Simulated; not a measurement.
# HgTe: electron bands, by element

Coloradoite (HgTe) (space group F4̄3m, No. 216), with a = 6.429 Å. Computed with PBE and spin–orbit coupling (a plane-wave cutoff of 420 eV and 12 × 12 × 12 k-points). The size of the dots shows how much of each state lies on each element, as shares of the weight projected on atoms.

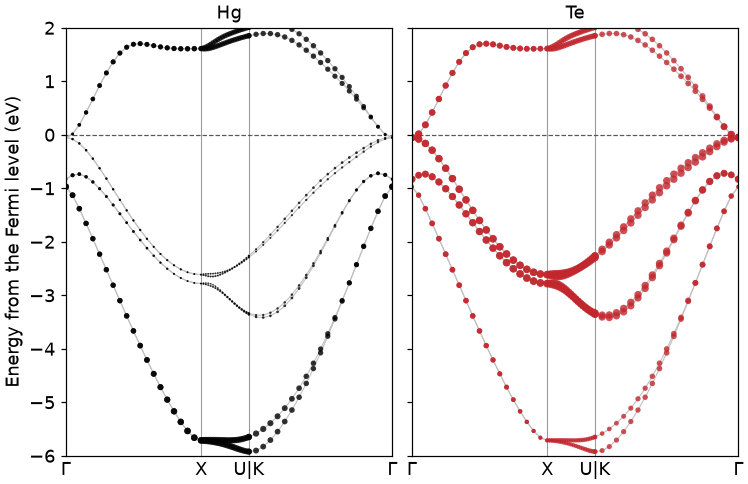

Within 0.3 eV of the Fermi level the states on these lines have 88 % of their weight on Te and 12 % on Hg.

Run time: 22 s on 4 threads of Arm Neoverse V2, shared host (SCF and bands, PBE, spin-orbit, HgTe, 2 atoms, k-mesh 12×12×12, cutoff 420 eV).
